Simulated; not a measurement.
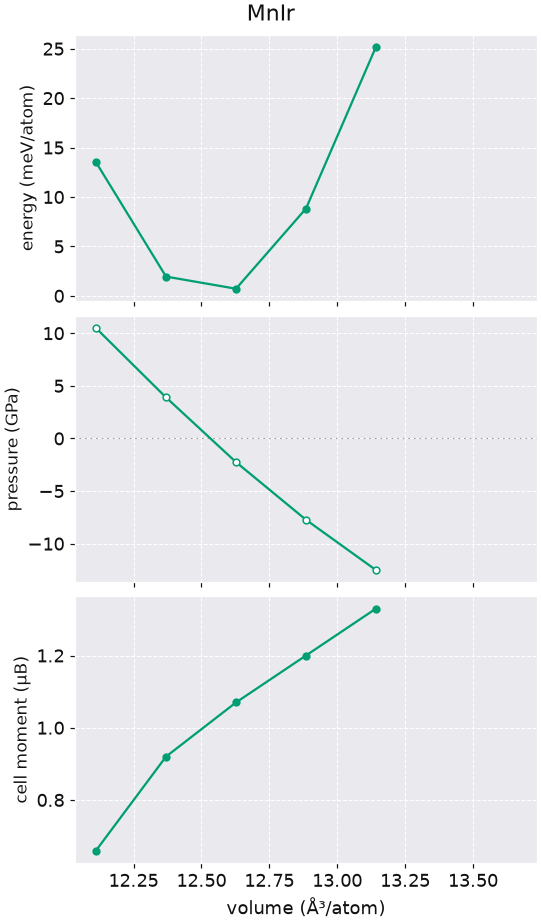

The plot gives the computed energy, pressure and cell moment against volume for MnIr, space group R-3m (No. 166).

Cell as given: a = 4.507 Å, b = 4.507 Å, c = 4.507 Å, α = 34.18°, β = 34.18°, γ = 34.18°; 2 atoms.

How it was computed, with an electronic-structure code: all-electron LAPW DFT, collinear spins; energies at scaled volumes of the given cell, shape and fractions fixed, counted from the fit's minimum, third-order Birch-Murnaghan fit. Level: PBEsol, collinear spin.

k mesh 12×12×12; occupations Fermi–Dirac; smearing width 0.05 eV; potentials all electron LAPW, scalar relativistic; program settings basis error eV/atom 0.0005.

The points at volume 13.40 Å³/atom and 13.66 Å³/atom are left out of the plot. What values does the calculation give there?

```
volume (Å³/atom)  energy (meV/atom)  pressure (GPa)  cell moment (μB)
           13.40              48.70          -16.57              1.47
           13.66              78.08          -19.87              1.63
```

Limits of the calculation: shape and atomic fractions are frozen while scaling, which makes layered, chain and framework solids too stiff.

Timing: the PBEsol equation of state behind this (2 atoms in its input) needed 14 min on 2 threads of Arm Neoverse V1. The host was shared, so the time is rough. The program was a development build.
